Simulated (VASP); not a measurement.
# CdI₂: electron bands

A single layer of CdI₂ with a hexagonal cell, 3.4 Å from its lowest to its highest nuclei, a = 4.289 Å in the plane. The plot shows bands taken from a PBEsol calculation by VASP (a plane-wave cutoff of 300 eV and 9 × 9 × 1 k-points). Dots are the computed points. Zero is the top of the valence band.

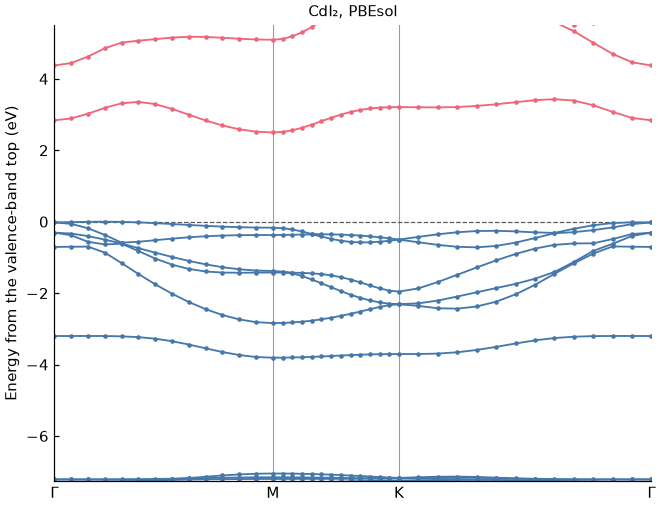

Along this path the valence-band top lies between Γ and M (about 23 % of the way from Γ) and the conduction-band bottom at M. The gap between them is 2.50 eV and indirect; the smallest vertical gap is 2.67 eV, at M. The top valence bands (5 of them) reach down to −2.8 eV. A gap of 0.4 eV parts them from the next set. PBEsol as a rule gives too small a gap, so the measured one is probably larger. Spin–orbit coupling is left out.

| point | highest filled (eV) | lowest empty (eV) | difference (eV) |
| --- | --- | --- | --- |
| Γ | −0.02 | 2.84 | 2.86 |
| M | −0.17 | 2.50 | 2.67 |
| K | −0.50 | 3.21 | 3.71 |

Run time: 28 s on 2 MPI ranks of AMD EPYC 7R43 (Zen 3), shared host (VASP, SCF, bands and DOS, PBEsol, CdI2, 3 atoms, k-mesh 9×9×1, cutoff 300 eV).
